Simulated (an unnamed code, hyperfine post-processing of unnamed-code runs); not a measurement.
# LiMnF4: isotropic lines and sites in a paramagnetic 19F spectrum

Calculated values: DFT, PBEsol+U, plane-wave PAW, default files (PAW set soft_2), collinear spin, scalar-relativistic (unnamed code), contact and point-dipole shifts scaled to 340 K with Θ = 0 K (a pure Curie law); spin-only moments, above the ordering temperature.

```
Mn F Li
1.0
    -3.17517    3.17517    3.52265
     3.17517   -3.17517    3.52265
     3.17517    3.17517   -3.52265
Mn F Li
2 8 2
Direct
  0.00000 0.00000 0.00000
  0.75000 0.25000 0.50000
  0.05249 0.76405 0.71156
  0.65908 0.94751 0.71156
  0.23595 0.94751 0.28844
  0.05249 0.34092 0.28844
  0.69751 0.90908 0.21156
  0.51405 0.30249 0.21156
  0.09092 0.30249 0.78844
  0.69751 0.48595 0.78844
  0.25000 0.75000 0.50000
  0.50000 0.50000 0.00000
```

19F MAS at 2.35 T (94.2 MHz), 62.5 kHz, 340 K; contact and dipolar shift alone, no orbital or quadrupolar part; lines under 1.5 % of the strongest are left out. NMR lines, with heights relative to the strongest:

```csv
position (ppm),intensity
3516.1,6.5
4179.7,22
4843.3,57
5506.9,100
6170.5,73
6834.1,59
7497.7,35
8161.4,34
8825.0,44
9488.6,37
10152.2,22
10815.8,8.9
11479.4,2.9
```

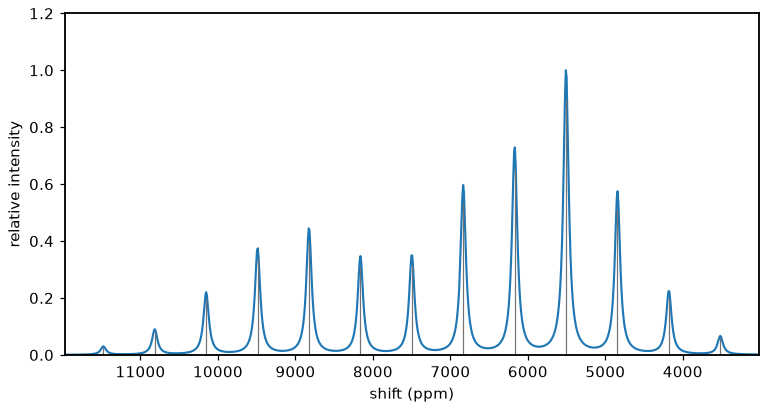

The NMR spectrum, broadened with Lorentzians of width 83 ppm; bars mark the lines.

Q: Find the isotropic shifts among the lines and assign them to the F sites.

Sidebands are spaced by 664 ppm (the spinning rate over the resonance of 94.2 MHz). An isotropic line need not be the tallest: it is the area-weighted centre of its own family of sidebands, and the one that stays put when the rate is changed. Isotropic shifts: 6834 ppm for atom 3 and the 7 atoms equivalent to it (bonded to 2 Mn at 1.87 to 2.52 Å), reduced anisotropy 3961 ppm.

Measured cost: 9.7 s on 4 threads of Arm Neoverse V2, shared host (unnamed code, SCF and fields at the nuclei, PBEsol+U, spin-polarised, LiMnF4, 12 atoms, k-mesh 5×5×5, cutoff 420 eV).

[Logs are printed without paths, hosts, clocks, repeated set-up lines and the standing remarks that a program may print on its own settings, such as how far it seeks lower states.]

[Hosts, paths, dates, database ids (printed as entryN), source tags and the programs' standing remarks are cut or masked in the printed files.]
